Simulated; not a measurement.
# LiC+ (triplet): wB97M-V, B2PLYP over vertical spin and charge gaps, def2-QZVPP

Aim: run LiC+ (triplet) with these functionals over vertical spin and charge gaps, and hold them against the top wave-function level at the same points.

Computed with an electronic-structure code, Gaussian basis. Level: def2-QZVPP, all electrons in the functionals, frozen cores in the correlation of double hybrids and RPA.

To be run: wB97M-V, B2PLYP, at charge 1, triplet; charge 0, doublet; charge 0, quartet; charge 1, singlet; charge 1, quintet.

2 further runs of the same task are left out: 2 set aside as unsound or not needed.

## (1) The geometry

The geometry is a PBE0/def2-TZVP stationary point (not a proven minimum).

2 atoms, charge 1, spin multiplicity 3.

Atoms are counted from 1 here; the program's logs count them from 0.

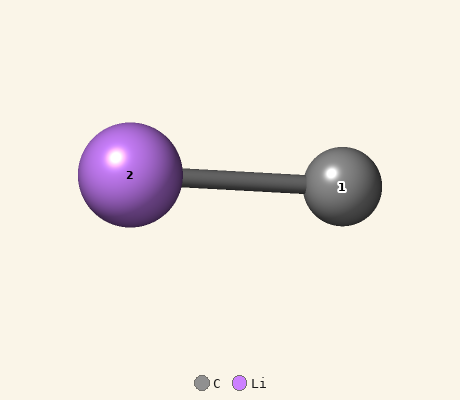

The structure; carbon grey, lithium purple; atoms are numbered from 1 in the order of the file.

No dispersion term is added; wB97M-V holds VV10 nonlocal correlation.

The geometry shown and the zero of energy belong to the point charge 1, triplet. The yardstick, UCCSD(T), and other wave-function levels (R restricted, U unrestricted, valence and pair active spaces) come from earlier runs.

## (2) wB97M-V, charge 1, triplet

Input file in.yaml:

```yaml
crystal:
  periodic: [false, false, false]
  atoms:
    - {symbol: C, position_ang: [0.000000, 0.000000, 0.000000]}
    - {symbol: Li, position_ang: [0.000000, 0.000000, 2.280000]}
basis:
  gaussian: {orbitals: "def2-QZVPP.json"}
total_charge: 1
magnetization: {spin_polarized: true, initial_magnetization: 2}
hamiltonian: {xc: {name: wB97M-V}}
output: {orbitals: {seedname: orbitals}}
```

Run with:

```sh
$ dft run in.yaml --threads 1 --pin off --events-out ev --progress --plain --max-ram 2393MiB
```

Log:

```text
Functional definition: wB97M-V
  name "wB97M-V"
  cite "Mardirossian & Head-Gordon, J. Chem. Phys. 144, 214110 (2016) doi:10.1063/1.4952647"
  cite "Becke, J. Chem. Phys. 107, 8554 (1997) doi:10.1063/1.475007"
  cite "Vydrov & Van Voorhis, J. Chem. Phys. 133, 244103 (2010) doi:10.1063/1.3521275"
  # Of w^i u^j: cxij and so on, Table III.
  parameter omega = 0.3/bohr
  parameter cx = 0.15
  parameter cx01 = 1.007
  parameter cx10 = 0.259
  parameter css00 = 0.443
  parameter css04 = -1.437
  parameter css10 = -4.535
  parameter css20 = -3.390
  parameter css43 = 4.278
  parameter cos00 = 1.000
  parameter cos10 = 1.358
  parameter cos20 = 2.924
  parameter cos21 = -8.812
  parameter cos60 = -1.390
  parameter cos61 = 9.142
  parameter b = 6.0
  parameter c = 0.01
  gx(w, u) = 1 - cx + cx01*u + cx10*w
  gss(w, u) = css00 + css04*u^4 + css10*w + css20*w^2 + css43*w^4*u^3
  gos(w, u) = cos00 + cos10*w + (cos20 + cos21*u)*w^2 + (cos60 + cos61*u)*w^6
  exchange = spin_sum(e_x_unif_sr(omega)*gx(b97_w, b97_u_x)) + cx*exact_x_sr(omega) + exact_x_lr(omega)
  correlation = spin_sum(e_c_pw_mod_same_spin*gss(b97_w, b97_u_same))
      + integral(e_c_pw_mod_opposite_spin*gos(b97_w_opposite, b97_u_opposite)) + vv10(b, c)
334 factors; their error is unknown
139 factors; integrals over basis functions are off by at most 1.4e-4 eV
mean field evaluation 1: about -1227.1647 eV, gradient 1.5e1 eV
mean field evaluation 2: about -1228.3039 eV, gradient 4.7e0 eV
mean field evaluation 4: about -1228.3832 eV, gradient 3.0e-1 eV
mean field evaluation 8: about -1228.3710 eV, gradient 2.7e-2 eV
mean field evaluation 16: about -1228.3710 eV, gradient 1.7e-5 eV
mean field -1228.37103900 eV, -45.1418030633 hartree, gradient 3.4e-6 eV, S^2 2.001942; 1 other end points of the search recorded, 0 dependent functions left out
reference -1228.37107473 eV, -45.1418043763 hartree; 5, 3 occupied and 87, 89 virtual orbitals, 334 factors
Total energy: -1228.37107473 eV, -45.1418043763 hartree
```

Run time: 7.5 s. Hardware: 1 thread of Arm Neoverse V2, shared host.

From the report: ⟨S²⟩ of the determinant 2.002 (pure triplet: 2.00).

## (3) wB97M-V, charge 0, doublet

in.yaml: that of step 2 with these lines changed.

```diff
@@ -7,4 +7,3 @@
   gaussian: {orbitals: "def2-QZVPP.json"}
-total_charge: 1
-magnetization: {spin_polarized: true, initial_magnetization: 2}
+magnetization: {spin_polarized: true, initial_magnetization: 1}
 hamiltonian: {xc: {name: wB97M-V}}
```

The command is unchanged.

Log:

```text
Functional definition: wB97M-V
  name "wB97M-V"
  cite "Mardirossian & Head-Gordon, J. Chem. Phys. 144, 214110 (2016) doi:10.1063/1.4952647"
  cite "Becke, J. Chem. Phys. 107, 8554 (1997) doi:10.1063/1.475007"
  cite "Vydrov & Van Voorhis, J. Chem. Phys. 133, 244103 (2010) doi:10.1063/1.3521275"
  # Of w^i u^j: cxij and so on, Table III.
  parameter omega = 0.3/bohr
  parameter cx = 0.15
  parameter cx01 = 1.007
  parameter cx10 = 0.259
  parameter css00 = 0.443
  parameter css04 = -1.437
  parameter css10 = -4.535
  parameter css20 = -3.390
  parameter css43 = 4.278
  parameter cos00 = 1.000
  parameter cos10 = 1.358
  parameter cos20 = 2.924
  parameter cos21 = -8.812
  parameter cos60 = -1.390
  parameter cos61 = 9.142
  parameter b = 6.0
  parameter c = 0.01
  gx(w, u) = 1 - cx + cx01*u + cx10*w
  gss(w, u) = css00 + css04*u^4 + css10*w + css20*w^2 + css43*w^4*u^3
  gos(w, u) = cos00 + cos10*w + (cos20 + cos21*u)*w^2 + (cos60 + cos61*u)*w^6
  exchange = spin_sum(e_x_unif_sr(omega)*gx(b97_w, b97_u_x)) + cx*exact_x_sr(omega) + exact_x_lr(omega)
  correlation = spin_sum(e_c_pw_mod_same_spin*gss(b97_w, b97_u_same))
      + integral(e_c_pw_mod_opposite_spin*gos(b97_w_opposite, b97_u_opposite)) + vv10(b, c)
334 factors; their error is unknown
139 factors; integrals over basis functions are off by at most 1.4e-4 eV
mean field evaluation 1: about -1233.4517 eV, gradient 1.3e1 eV
mean field evaluation 2: about -1233.9320 eV, gradient 9.8e0 eV
mean field evaluation 4: about -1234.5546 eV, gradient 1.3e-1 eV
mean field evaluation 8: about -1234.5418 eV, gradient 3.9e-2 eV
mean field evaluation 16: about -1234.5420 eV, gradient 5.5e-4 eV
mean field evaluation 32: about -1234.7668 eV, gradient 7.8e-6 eV
mean field -1234.76679247 eV, -45.3768426684 hartree, gradient 7.1e-6 eV, S^2 1.566651; 8 other end points of the search recorded, 0 dependent functions left out
reference -1234.76684939 eV, -45.3768447600 hartree; 5, 4 occupied and 87, 88 virtual orbitals, 334 factors
Total energy: -1234.76684939 eV, -45.3768447600 hartree
```

Run time: 20 s. Hardware: 1 thread of Arm Neoverse V2, shared host.

From the report: ⟨S²⟩ of the determinant 1.567 (pure doublet: 0.75). The determinant is far from a pure spin state, so its energy mixes those of several spin states (harmless only where they are near-degenerate, as at dissociation).

From charge 1, triplet: -617.1 kJ/mol.

## (4) wB97M-V, charge 0, quartet

in.yaml: that of step 3 with these lines changed.

```diff
@@ -7,3 +7,3 @@
   gaussian: {orbitals: "def2-QZVPP.json"}
-magnetization: {spin_polarized: true, initial_magnetization: 1}
+magnetization: {spin_polarized: true, initial_magnetization: 3}
 hamiltonian: {xc: {name: wB97M-V}}
```

Same command.

Log:

```text
Functional definition: wB97M-V
  name "wB97M-V"
  cite "Mardirossian & Head-Gordon, J. Chem. Phys. 144, 214110 (2016) doi:10.1063/1.4952647"
  cite "Becke, J. Chem. Phys. 107, 8554 (1997) doi:10.1063/1.475007"
  cite "Vydrov & Van Voorhis, J. Chem. Phys. 133, 244103 (2010) doi:10.1063/1.3521275"
  # Of w^i u^j: cxij and so on, Table III.
  parameter omega = 0.3/bohr
  parameter cx = 0.15
  parameter cx01 = 1.007
  parameter cx10 = 0.259
  parameter css00 = 0.443
  parameter css04 = -1.437
  parameter css10 = -4.535
  parameter css20 = -3.390
  parameter css43 = 4.278
  parameter cos00 = 1.000
  parameter cos10 = 1.358
  parameter cos20 = 2.924
  parameter cos21 = -8.812
  parameter cos60 = -1.390
  parameter cos61 = 9.142
  parameter b = 6.0
  parameter c = 0.01
  gx(w, u) = 1 - cx + cx01*u + cx10*w
  gss(w, u) = css00 + css04*u^4 + css10*w + css20*w^2 + css43*w^4*u^3
  gos(w, u) = cos00 + cos10*w + (cos20 + cos21*u)*w^2 + (cos60 + cos61*u)*w^6
  exchange = spin_sum(e_x_unif_sr(omega)*gx(b97_w, b97_u_x)) + cx*exact_x_sr(omega) + exact_x_lr(omega)
  correlation = spin_sum(e_c_pw_mod_same_spin*gss(b97_w, b97_u_same))
      + integral(e_c_pw_mod_opposite_spin*gos(b97_w_opposite, b97_u_opposite)) + vv10(b, c)
334 factors; their error is unknown
139 factors; integrals over basis functions are off by at most 1.4e-4 eV
mean field evaluation 1: about -1234.0682 eV, gradient 1.5e1 eV
mean field evaluation 2: about -1234.9314 eV, gradient 1.1e1 eV
mean field evaluation 4: about -1235.6127 eV, gradient 1.9e-1 eV
mean field evaluation 8: about -1235.6024 eV, gradient 3.2e-2 eV
mean field evaluation 16: about -1235.6025 eV, gradient 4.5e-5 eV
mean field -1235.60245777 eV, -45.4075528018 hartree, gradient 4.5e-5 eV, S^2 3.751734; 0 other end points of the search recorded, 0 dependent functions left out
reference -1235.60251847 eV, -45.4075550323 hartree; 6, 3 occupied and 86, 89 virtual orbitals, 334 factors
Total energy: -1235.60251847 eV, -45.4075550323 hartree
```

It took 4.8 s on 1 thread of Arm Neoverse V2, shared host.

From the report: ⟨S²⟩ of the determinant 3.752 (pure quartet: 3.75).

From charge 1, triplet: -697.7 kJ/mol.

## (5) wB97M-V, charge 1, singlet

in.yaml: that of step 4 with these lines changed.

```diff
@@ -7,3 +7,4 @@
   gaussian: {orbitals: "def2-QZVPP.json"}
-magnetization: {spin_polarized: true, initial_magnetization: 3}
+total_charge: 1
+magnetization: {spin_polarized: true, initial_magnetization: 0}
 hamiltonian: {xc: {name: wB97M-V}}
```

The command is unchanged.

Log:

```text
Functional definition: wB97M-V
  name "wB97M-V"
  cite "Mardirossian & Head-Gordon, J. Chem. Phys. 144, 214110 (2016) doi:10.1063/1.4952647"
  cite "Becke, J. Chem. Phys. 107, 8554 (1997) doi:10.1063/1.475007"
  cite "Vydrov & Van Voorhis, J. Chem. Phys. 133, 244103 (2010) doi:10.1063/1.3521275"
  # Of w^i u^j: cxij and so on, Table III.
  parameter omega = 0.3/bohr
  parameter cx = 0.15
  parameter cx01 = 1.007
  parameter cx10 = 0.259
  parameter css00 = 0.443
  parameter css04 = -1.437
  parameter css10 = -4.535
  parameter css20 = -3.390
  parameter css43 = 4.278
  parameter cos00 = 1.000
  parameter cos10 = 1.358
  parameter cos20 = 2.924
  parameter cos21 = -8.812
  parameter cos60 = -1.390
  parameter cos61 = 9.142
  parameter b = 6.0
  parameter c = 0.01
  gx(w, u) = 1 - cx + cx01*u + cx10*w
  gss(w, u) = css00 + css04*u^4 + css10*w + css20*w^2 + css43*w^4*u^3
  gos(w, u) = cos00 + cos10*w + (cos20 + cos21*u)*w^2 + (cos60 + cos61*u)*w^6
  exchange = spin_sum(e_x_unif_sr(omega)*gx(b97_w, b97_u_x)) + cx*exact_x_sr(omega) + exact_x_lr(omega)
  correlation = spin_sum(e_c_pw_mod_same_spin*gss(b97_w, b97_u_same))
      + integral(e_c_pw_mod_opposite_spin*gos(b97_w_opposite, b97_u_opposite)) + vv10(b, c)
334 factors; their error is unknown
139 factors; integrals over basis functions are off by at most 1.4e-4 eV
mean field evaluation 1: about -1226.0700 eV, gradient 1.5e1 eV
mean field evaluation 2: about -1227.2468 eV, gradient 5.2e0 eV
mean field evaluation 4: about -1227.3567 eV, gradient 2.4e-1 eV
mean field evaluation 8: about -1227.3424 eV, gradient 1.7e-2 eV
mean field evaluation 16: about -1227.4526 eV, gradient 7.7e-1 eV
mean field evaluation 32: about -1227.3424 eV, gradient 3.4e-5 eV
mean field -1227.80724757 eV, -45.1210841107 hartree, gradient 4.0e-6 eV, S^2 0.908256; 5 other end points of the search recorded, 0 dependent functions left out
reference -1227.80728467 eV, -45.1210854741 hartree; 4, 4 occupied and 88, 88 virtual orbitals, 334 factors
Total energy: -1227.80728467 eV, -45.1210854741 hartree
```

It took 14 s on 1 thread of Arm Neoverse V2, shared host.

From the report: ⟨S²⟩ of the determinant 0.908 (pure singlet: 0.00). The determinant is far from a pure spin state, so its energy mixes those of several spin states (harmless only where they are near-degenerate, as at dissociation).

From charge 1, triplet: +54.4 kJ/mol.

## (6) wB97M-V, charge 1, quintet

in.yaml: that of step 5 with these lines changed.

```diff
@@ -8,3 +8,3 @@
 total_charge: 1
-magnetization: {spin_polarized: true, initial_magnetization: 0}
+magnetization: {spin_polarized: true, initial_magnetization: 4}
 hamiltonian: {xc: {name: wB97M-V}}
```

Launched as before.

Log:

```text
Functional definition: wB97M-V
  name "wB97M-V"
  cite "Mardirossian & Head-Gordon, J. Chem. Phys. 144, 214110 (2016) doi:10.1063/1.4952647"
  cite "Becke, J. Chem. Phys. 107, 8554 (1997) doi:10.1063/1.475007"
  cite "Vydrov & Van Voorhis, J. Chem. Phys. 133, 244103 (2010) doi:10.1063/1.3521275"
  # Of w^i u^j: cxij and so on, Table III.
  parameter omega = 0.3/bohr
  parameter cx = 0.15
  parameter cx01 = 1.007
  parameter cx10 = 0.259
  parameter css00 = 0.443
  parameter css04 = -1.437
  parameter css10 = -4.535
  parameter css20 = -3.390
  parameter css43 = 4.278
  parameter cos00 = 1.000
  parameter cos10 = 1.358
  parameter cos20 = 2.924
  parameter cos21 = -8.812
  parameter cos60 = -1.390
  parameter cos61 = 9.142
  parameter b = 6.0
  parameter c = 0.01
  gx(w, u) = 1 - cx + cx01*u + cx10*w
  gss(w, u) = css00 + css04*u^4 + css10*w + css20*w^2 + css43*w^4*u^3
  gos(w, u) = cos00 + cos10*w + (cos20 + cos21*u)*w^2 + (cos60 + cos61*u)*w^6
  exchange = spin_sum(e_x_unif_sr(omega)*gx(b97_w, b97_u_x)) + cx*exact_x_sr(omega) + exact_x_lr(omega)
  correlation = spin_sum(e_c_pw_mod_same_spin*gss(b97_w, b97_u_same))
      + integral(e_c_pw_mod_opposite_spin*gos(b97_w_opposite, b97_u_opposite)) + vv10(b, c)
334 factors; their error is unknown
139 factors; integrals over basis functions are off by at most 1.4e-4 eV
mean field evaluation 1: about -1222.2860 eV, gradient 1.6e1 eV
mean field evaluation 2: about -1223.4934 eV, gradient 5.0e0 eV
mean field evaluation 4: about -1223.5822 eV, gradient 2.5e-1 eV
mean field evaluation 8: about -1223.5715 eV, gradient 8.9e-3 eV
mean field evaluation 16: about -1223.5715 eV, gradient 9.3e-6 eV
mean field -1223.57150946 eV, -44.9654236061 hartree, gradient 9.3e-6 eV, S^2 6.000009; 0 other end points of the search recorded, 0 dependent functions left out
reference -1223.57154378 eV, -44.9654248672 hartree; 6, 2 occupied and 86, 90 virtual orbitals, 334 factors
Total energy: -1223.57154378 eV, -44.9654248672 hartree
```

Run time: 3.9 s. Hardware: 1 thread of Arm Neoverse V2, shared host.

From the report: ⟨S²⟩ of the determinant 6.000 (pure quintet: 6.00).

From charge 1, triplet: +463.1 kJ/mol.

[end of part 1 of 2]
